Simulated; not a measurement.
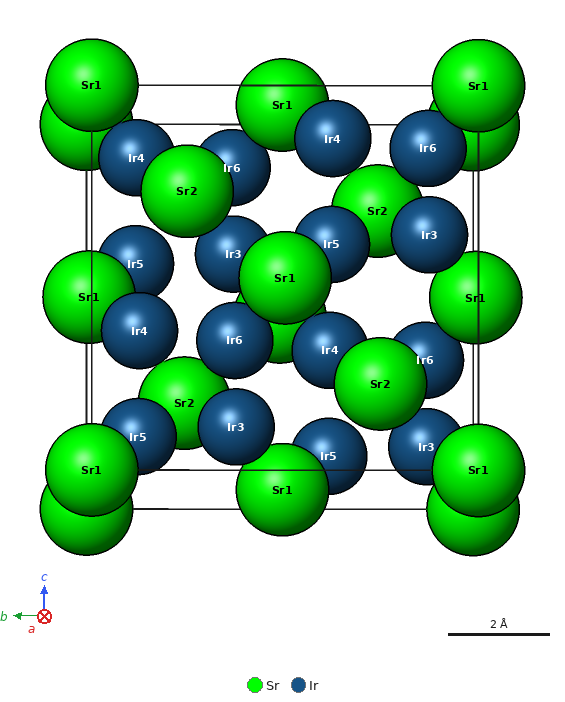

Fig. 1: The starting structure (spheres-only view of the cell 4 times as large as that of the calculation, set on its symmetry axes, seen at an oblique angle; atoms are numbered from 1 in the order of the input). An atom can appear more than once, as a periodic image.

Geometry relaxation, with input and output: SrIr2 (part 1 of 2)

SrIr2 (Fd-3m, 6 atoms in the cell), computed with DFT LDA, scalar-relativistic, plane waves, PAW, no spin polarisation.

The structure derives from an entry of the Crystallography Open Database. Figures and captions count atoms from 1; the log counts them from 0 in places.

The input
```yaml
crystal:
  lattice:
    - [0.0, 3.85, 3.85]
    - [3.85, 0.0, 3.85]
    - [3.85, 3.85, 0.0]
  atoms:
    - { symbol: Sr, position: [0.0, 0.0, 0.0] }
    - { symbol: Sr, position: [0.25, 0.25, 0.25] }
    - { symbol: Ir, position: [0.625, 0.625, 0.625] }
    - { symbol: Ir, position: [0.125, 0.625, 0.625] }
    - { symbol: Ir, position: [0.625, 0.625, 0.125] }
    - { symbol: Ir, position: [0.625, 0.125, 0.625] }
basis:
  ecutwfc: 420
kpoints:
  mp_grid: { grid: [8, 8, 8] }
hamiltonian:
  xc: lda
scf:
  occupations: { method: gaussian, width: 0.1 }
output:
  forces: true
  stress: true
  eigenvalues: true
  write_density: true
  write_potential: true
  elf: true
  volumetric_format: npy
relax:
  adjacent_minimum: "off"
  f_tol: 0.005
  max_steps: 80
  cell: { stress_tol: 0.05 }
```

Run as:
```bash
dft run input.yaml --threads 2 --pin off --max-ram 5120MiB --backend cpu --events-out ev --progress --plain --runs-dir out
```

Log
```
Engine: dft, x86_64-unknown-linux-gnu
Pseudopotentials: kind: paw
Pseudopotential: Sr, paw, valence charge 10, recommended cutoff 420 eV (normal), Sr.paw
Pseudopotential: Ir, paw, valence charge 17, recommended cutoff 420 eV (normal), Ir.paw
Functional definition: SPW92
  exchange = slater_x
  correlation = pw_c
Crystal: 6 atoms, lattice volume = 114.133 Å³
Basis set: ecut = 420 eV, 2229 PW (Γ)
Bands: 53, of which v1, the nominal top of the filled ones, is band 44 counted from 1 (43 counted from 0)
Symmetry: 48 space group operations
Space group: Fd-3m (ITA 227), of the structure as read, at distance tolerance 4.9e-5 Å
k-points: 29 of 512
Non-local potential: Sr, projectors of the file, l = 0: 3, l = 1: 2, l = 2: 2
Non-local potential: Ir, projectors of the file, l = 0: 3, l = 1: 2, l = 2: 2, l = 3: 1
PAW form: soft (Blöchl's): semilocal exchange-correlation on the pseudo side does not see the compensation charge
PAW frozen core: Sr, regenerated for the run's functional, and the local potential with it (the file was generated under x = pbe(κ = 0.804, μ = 0.2195149727645171), c = pbe(β = 0.06672455060314922))
PAW frozen core: Ir, regenerated for the run's functional, and the local potential with it (the file was generated under x = pbe(κ = 0.804, μ = 0.2195149727645171), c = pbe(β = 0.06672455060314922))
PAW one-centre angular grid: Sr, 110 points (default); XC on 64 Gauss nodes
PAW one-centre angular grid: Ir, 590 points (default); XC on 64 Gauss nodes
Initial density: superposition of atomic densities (neutral atoms: chi_scale 0, normalization atom), corrected by the library's trained network
Initial wavefunctions: pseudopotential atomic-orbital guess
Functional: x = slater, c = lda
SCF iter   1: F=—  HF=-53543.783248 eV  |F-HF|=—  |Δ(HF+E_count)|=         —  Δρ=5.88e-3  dr2=9.91e-3  ethr=1.77e-3  ⟨swp⟩=8.5  Hψ=6539  notcnv=0  defer=7
preconditioner: auto → Kerker (q_TF=auto, 2.613 Å⁻¹)  [metal: Δε(μ)=0.032 eV  Ē_g=8.390 eV  σ=0.100 eV  W_gap=0.18  n_scr=26 (ndim 8)  ℏωp=25.1 eV  f_vac=0.000  D(μ)=6.93/eV (n_scr^D=64)]
SCF iter   2: F=—  HF=-53543.787162 eV  |F-HF|=—  |Δ(HF+E_count)|=   3.91e-3  Δρ=3.31e-3  dr2=5.46e-3  ethr=1.13e-5  ⟨swp⟩=2.9  Hψ=3212  notcnv=0  defer=12
SCF iter   3: F=—  HF=-53543.786099 eV  |F-HF|=—  |Δ(HF+E_count)|=   1.06e-3  Δρ=6.14e-4  dr2=3.11e-4  ethr=6.21e-6  ⟨swp⟩=2.0  Hψ=1861  notcnv=0  defer=12
SCF iter   4: F=—  HF=-53543.786031 eV  |F-HF|=—  |Δ(HF+E_count)|=   6.84e-5  Δρ=1.59e-4  dr2=5.14e-5  ethr=3.54e-7  ⟨swp⟩=2.2  Hψ=2262  notcnv=0  defer=12
SCF iter   5: F=—  HF=-53543.786022 eV  |F-HF|=—  |Δ(HF+E_count)|=   8.44e-6  Δρ=5.72e-5  dr2=1.25e-5  ethr=5.84e-8  ⟨swp⟩=1.0  Hψ=1475  notcnv=0  defer=12
SCF iter   6: F=—  HF=-53543.786020 eV  |F-HF|=—  |Δ(HF+E_count)|=   2.32e-6  Δρ=3.48e-5  dr2=4.33e-6  ethr=1.43e-8  ⟨swp⟩=1.0  Hψ=1476  notcnv=0  defer=12
SCF iter   7: F=—  HF=-53543.786019 eV  |F-HF|=—  |Δ(HF+E_count)|=   9.49e-7  Δρ=1.31e-5  dr2=6.07e-7  ethr=4.92e-9  ⟨swp⟩=2.0  Hψ=1793  notcnv=0  defer=12
SCF iter   8: F=-53543.786019 eV  HF=-53543.786019 eV  |F-HF|=3.34e-8  |Δ(HF+E_count)|=   1.71e-7  Δρ=3.30e-6  dr2=3.69e-8  ethr=1.14e-10  ⟨swp⟩=12.9  Hψ=11552  notcnv=0
SCF 1 converged in 8 iterations: F = -53543.786019 eV  dr2 = 3.69e-8
  greatest PAW one-centre occupation: 1.000 electrons in one spin orbital (limit 2), on the Ir atom at site 5 (counted from 0), in its partial waves of l = 0
relax step   1: F+E_penalty+E_count = -53543.78601878 eV  Δ(F+E_penalty+E_count) = +0.000e0 eV  max|allowed force component| = 1.002e-17 eV/Å  Δτ_max = 0.0000 Å  P = -7.451 GPa  Ω = 114.133 Å³  (8 SCF iters, dr2 threshold 1.00e-7 eV, accepted)
Crystal: 6 atoms, lattice volume = 100.439 Å³
Basis set: ecut = 420 eV, 1989 PW (Γ)
Initial density: handed on by an earlier stage of this run
Initial wavefunctions: those handed on with the density
iter 1 solved again at ethr=4.21e-4 eV; its pass at ethr=3.10e-3 eV (dr2=3.71e-1 eV) is discarded
SCF iter   1: F=—  HF=-53543.563434 eV  |F-HF|=—  |Δ(HF+E_count)|=         —  Δρ=1.31e-2  dr2=3.77e-1  ethr=4.21e-4  ⟨swp⟩=1.5  Hψ=8041  notcnv=0
preconditioner: auto → Kerker (q_TF=auto, 2.669 Å⁻¹)  [metal: Δε(μ)=0.045 eV  Ē_g=8.977 eV  σ=0.100 eV  W_gap=0.24  n_scr=26 (ndim 8)  ℏωp=26.7 eV  f_vac=0.000  D(μ)=5.95/eV (n_scr^D=58)]
SCF iter   2: F=—  HF=-53543.508286 eV  |F-HF|=—  |Δ(HF+E_count)|=   5.51e-2  Δρ=6.61e-3  dr2=1.16e-1  ethr=4.21e-4  ⟨swp⟩=1.0  Hψ=1538  notcnv=0
SCF iter   3: F=—  HF=-53543.482644 eV  |F-HF|=—  |Δ(HF+E_count)|=   2.56e-2  Δρ=1.45e-3  dr2=6.25e-3  ethr=1.32e-4  ⟨swp⟩=2.1  Hψ=1982  notcnv=0
SCF iter   4: F=—  HF=-53543.480562 eV  |F-HF|=—  |Δ(HF+E_count)|=   2.08e-3  Δρ=3.50e-4  dr2=1.45e-4  ethr=7.11e-6  ⟨swp⟩=2.0  Hψ=2084  notcnv=0
SCF iter   5: F=—  HF=-53543.480537 eV  |F-HF|=—  |Δ(HF+E_count)|=   2.50e-5  Δρ=7.08e-5  dr2=5.00e-6  ethr=1.65e-7  ⟨swp⟩=2.0  Hψ=2059  notcnv=0
SCF iter   6: F=-53543.480536 eV  HF=-53543.480536 eV  |F-HF|=2.99e-8  |Δ(HF+E_count)|=   6.30e-7  Δρ=1.50e-5  dr2=1.76e-7  ethr=6.82e-10  ⟨swp⟩=13.7  Hψ=12664  notcnv=0
SCF 2 converged in 6 iterations: F = -53543.480536 eV  dr2 = 1.76e-7
relax step   2: F+E_penalty+E_count = -53543.48053596 eV  Δ(F+E_penalty+E_count) = +3.055e-1 eV  max|allowed force component| = 1.426e-17 eV/Å  Δτ_max = 0.0000 Å  P = +17.656 GPa  Ω = 100.439 Å³  energy of the carried Pulay correction = +2.087e-3 eV  (6 SCF iters, dr2 threshold 6.00e-7 eV, rejected (line search))
Crystal: 6 atoms, lattice volume = 109.695 Å³
Basis set: ecut = 420 eV, 2109 PW (Γ)
iter 1 solved again at ethr=2.19e-4 eV; its pass at ethr=3.10e-3 eV (dr2=1.93e-1 eV) is discarded
SCF iter   1: F=—  HF=-53543.953576 eV  |F-HF|=—  |Δ(HF+E_count)|=         —  Δρ=8.87e-3  dr2=1.93e-1  ethr=2.19e-4  ⟨swp⟩=1.0  Hψ=6798  notcnv=0
preconditioner: auto → Kerker (q_TF=auto, 2.630 Å⁻¹)  [metal: Δε(μ)=0.035 eV  Ē_g=8.582 eV  σ=0.100 eV  W_gap=0.19  n_scr=26 (ndim 8)  ℏωp=25.6 eV  f_vac=0.000  D(μ)=6.59/eV (n_scr^D=58)]
SCF iter   2: F=—  HF=-53543.925071 eV  |F-HF|=—  |Δ(HF+E_count)|=   2.85e-2  Δρ=4.64e-3  dr2=6.53e-2  ethr=2.19e-4  ⟨swp⟩=1.0  Hψ=1537  notcnv=0
SCF iter   3: F=—  HF=-53543.911084 eV  |F-HF|=—  |Δ(HF+E_count)|=   1.40e-2  Δρ=1.08e-3  dr2=2.95e-3  ethr=7.42e-5  ⟨swp⟩=2.0  Hψ=1953  notcnv=0
SCF iter   4: F=—  HF=-53543.910030 eV  |F-HF|=—  |Δ(HF+E_count)|=   1.05e-3  Δρ=3.02e-4  dr2=2.07e-4  ethr=3.36e-6  ⟨swp⟩=2.0  Hψ=2089  notcnv=0
SCF iter   5: F=—  HF=-53543.909992 eV  |F-HF|=—  |Δ(HF+E_count)|=   3.80e-5  Δρ=1.21e-4  dr2=1.95e-5  ethr=2.35e-7  ⟨swp⟩=2.0  Hψ=2083  notcnv=0
SCF iter   6: F=—  HF=-53543.909992 eV  |F-HF|=—  |Δ(HF+E_count)|=   6.60e-7  Δρ=1.61e-5  dr2=2.78e-7  ethr=2.22e-8  ⟨swp⟩=2.0  Hψ=2098  notcnv=0
SCF iter   7: F=—  HF=-53543.909990 eV  |F-HF|=—  |Δ(HF+E_count)|=   2.43e-6  Δρ=2.93e-6  dr2=6.67e-9  ethr=3.15e-10  ⟨swp⟩=2.1  Hψ=2327  notcnv=0
SCF iter   8: F=—  HF=-53543.909990 eV  |F-HF|=—  |Δ(HF+E_count)|=  7.28e-11  Δρ=4.43e-7  dr2=1.51e-10  ethr=7.57e-12  ⟨swp⟩=2.2  Hψ=2295  notcnv=0
SCF iter   9: F=-53543.909990 eV  HF=-53543.909990 eV  |F-HF|=3.64e-11  |Δ(HF+E_count)|=  4.37e-11  Δρ=9.64e-8  dr2=6.92e-12  ethr=1.00e-12  ⟨swp⟩=7.2  Hψ=8032  notcnv=0
SCF 3 converged in 9 iterations: F = -53543.909990 eV  dr2 = 6.92e-12
relax step   3: F+E_penalty+E_count = -53543.90999002 eV  Δ(F+E_penalty+E_count) = -1.240e-1 eV  max|allowed force component| = 1.658e-17 eV/Å  Δτ_max = 0.0000 Å  P = -1.207 GPa  Ω = 109.695 Å³  energy of the carried Pulay correction = +6.483e-4 eV  (9 SCF iters, accepted)
Crystal: 6 atoms, lattice volume = 108.964 Å³
iter 1 solved again at ethr=1.25e-6 eV; its pass at ethr=3.10e-3 eV (dr2=1.10e-3 eV) is discarded
SCF iter   1: F=—  HF=-53543.913207 eV  |F-HF|=—  |Δ(HF+E_count)|=         —  Δρ=7.14e-4  dr2=1.23e-3  ethr=1.25e-6  ⟨swp⟩=2.0  Hψ=6605  notcnv=0
preconditioner: auto → Kerker (q_TF=auto, 2.633 Å⁻¹)  [metal: Δε(μ)=0.036 eV  Ē_g=8.598 eV  σ=0.100 eV  W_gap=0.20  n_scr=26 (ndim 8)  ℏωp=25.7 eV  f_vac=0.000  D(μ)=6.56/eV (n_scr^D=58)]
SCF iter   2: F=—  HF=-53543.913025 eV  |F-HF|=—  |Δ(HF+E_count)|=   1.82e-4  Δρ=3.55e-4  dr2=3.81e-4  ethr=1.25e-6  ⟨swp⟩=1.0  Hψ=1538  notcnv=0
SCF iter   3: F=—  HF=-53543.912946 eV  |F-HF|=—  |Δ(HF+E_count)|=   7.94e-5  Δρ=8.02e-5  dr2=2.28e-5  ethr=4.33e-7  ⟨swp⟩=2.0  Hψ=1884  notcnv=0
SCF iter   4: F=—  HF=-53543.912938 eV  |F-HF|=—  |Δ(HF+E_count)|=   7.77e-6  Δρ=2.04e-5  dr2=7.02e-7  ethr=2.59e-8  ⟨swp⟩=2.0  Hψ=2043  notcnv=0
iter 5 did not close the SCF: its close was put off for the readings that it lacked (scf_convergence_deferred on its scf_iter line)
SCF iter   5: F=-53543.912938 eV  HF=-53543.912938 eV  |F-HF|=4.23e-9  |Δ(HF+E_count)|=   1.85e-7  Δρ=3.95e-6  dr2=1.66e-8  ethr=7.97e-10  ⟨swp⟩=2.0  Hψ=2109  notcnv=0
SCF iter   6: F=-53543.912938 eV  HF=-53543.912938 eV  |F-HF|=2.91e-11  |Δ(HF+E_count)|=   1.53e-9  Δρ=7.24e-7  dr2=4.39e-10  ethr=1.88e-11  ⟨swp⟩=6.9  Hψ=9948  notcnv=0
SCF 4 converged in 6 iterations: F = -53543.912938 eV  dr2 = 4.39e-10
relax step   4: F+E_penalty+E_count = -53543.91293774 eV  Δ(F+E_penalty+E_count) = -2.948e-3 eV  max|allowed force component| = 1.754e-17 eV/Å  Δτ_max = 0.0000 Å  P = -0.030 GPa  Ω = 108.964 Å³  energy of the carried Pulay correction = +7.576e-4 eV  (6 SCF iters, dr2 threshold 6.00e-7 eV, accepted)
Initial wavefunctions: pseudopotential atomic-orbital guess (no wavefunctions were taken with the density)
iter 1 solved again at ethr=1.76e-6 eV; its pass at ethr=3.10e-3 eV (dr2=1.55e-3 eV) is discarded
SCF iter   1: F=—  HF=-53543.911987 eV  |F-HF|=—  |Δ(HF+E_count)|=         —  Δρ=8.43e-5  dr2=1.26e-6  ethr=1.76e-6  ⟨swp⟩=3.0  Hψ=10215  notcnv=0
eigensolver tolerance schedule: the retry pair's looser diagonalisation over-reported the residual by 1228.52 of it (diagonalisation noise at 2.32 of the residual, at the tolerance the schedule requests for it); recorded, not acted on — ethr = c·dr2/N_el stays at c = 1.0e-1
preconditioner: auto → Kerker (q_TF=auto, 2.633 Å⁻¹)  [metal: Δε(μ)=0.036 eV  Ē_g=8.599 eV  σ=0.100 eV  W_gap=0.20  n_scr=26 (ndim 8)  ℏωp=25.7 eV  f_vac=0.000  D(μ)=6.56/eV (n_scr^D=58)]
SCF iter   2: F=—  HF=-53543.911988 eV  |F-HF|=—  |Δ(HF+E_count)|=   1.61e-6  Δρ=4.36e-5  dr2=3.07e-7  ethr=1.43e-9  ⟨swp⟩=3.1  Hψ=3300  notcnv=0
SCF iter   3: F=—  HF=-53543.911988 eV  |F-HF|=—  |Δ(HF+E_count)|=   7.24e-8  Δρ=2.81e-6  dr2=1.67e-9  ethr=3.49e-10  ⟨swp⟩=3.0  Hψ=2810  notcnv=0
iter 4 did not close the SCF: its close was put off for the readings that it lacked (scf_convergence_deferred on its scf_iter line)
SCF iter   4: F=-53543.911988 eV  HF=-53543.911988 eV  |F-HF|=0.00e0  |Δ(HF+E_count)|=  2.04e-10  Δρ=3.25e-7  dr2=5.01e-11  ethr=1.90e-12  ⟨swp⟩=2.0  Hψ=2694  notcnv=0
iter 5 did not close the SCF: its close was put off for the readings that it lacked (scf_convergence_deferred on its scf_iter line)
SCF iter   5: F=-53543.911988 eV  HF=-53543.911988 eV  |F-HF|=7.28e-12  |Δ(HF+E_count)|=    0.00e0  Δρ=7.17e-8  dr2=6.28e-12  ethr=1.00e-12  ⟨swp⟩=1.0  Hψ=1537  notcnv=0
iter 6 did not close the SCF: its close was put off for the readings that it lacked (scf_convergence_deferred on its scf_iter line)
SCF iter   6: F=-53543.911988 eV  HF=-53543.911988 eV  |F-HF|=7.28e-12  |Δ(HF+E_count)|=  7.28e-12  Δρ=2.03e-8  dr2=1.12e-12  ethr=1.00e-12  ⟨swp⟩=1.0  Hψ=1537  notcnv=0
iter 7 did not close the SCF: its close was put off for the readings that it lacked (scf_convergence_deferred on its scf_iter line)
SCF iter   7: F=-53543.911988 eV  HF=-53543.911988 eV  |F-HF|=2.18e-11  |Δ(HF+E_count)|=  2.91e-11  Δρ=4.47e-9  dr2=7.56e-14  ethr=1.00e-12  ⟨swp⟩=1.0  Hψ=1537  notcnv=0
SCF iter   8: F=-53543.911988 eV  HF=-53543.911988 eV  |F-HF|=2.18e-11  |Δ(HF+E_count)|=  3.64e-11  Δρ=8.08e-10  dr2=6.72e-16  ethr=1.00e-12  ⟨swp⟩=3.3  Hψ=4619  notcnv=0
SCF 5 converged in 8 iterations: F = -53543.911988 eV  dr2 = 6.72e-16
relax step   5: F+E_penalty+E_count = -53543.91198836 eV  Δ(F+E_penalty+E_count) = +9.494e-4 eV  max|allowed force component| = 1.311e-17 eV/Å  Δτ_max = 0.0000 Å  P = -0.017 GPa  Ω = 108.964 Å³  stress off target by 1.74e-2 GPa  SCF on the basis re-selected at this cell (its energy is not comparable with the rows above)  (8 SCF iters)
```

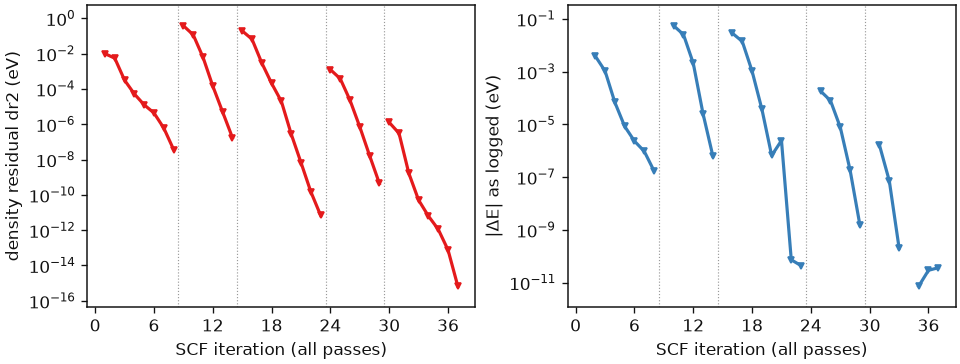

Fig. 2: Convergence of the self-consistent field: density residual dr2 and size of the energy change against the SCF iteration. The dotted lines part the SCF passes of the relaxation: geometry steps, rejected trials and re-solves on a re-selected basis. The 5 passes take 6 to 9 iterations each, 37 in all.

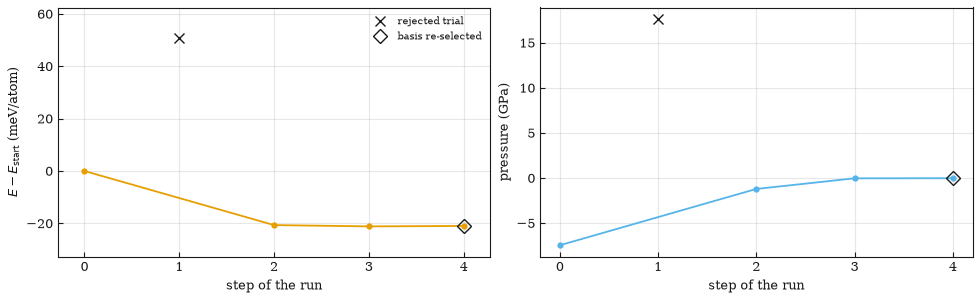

Fig. 3: Progress of the relaxation, step by step (the first geometry is step 0 here and step 1 in the log).

Run time: the LDA cell relaxation behind this (6 atoms in its input) needed 62 s of wall time on 2 threads of Intel Xeon at 2.5 GHz (Skylake/Cascade Lake), with a peak memory of 0.49 GiB. The host was shared with other jobs. The program was a development build.
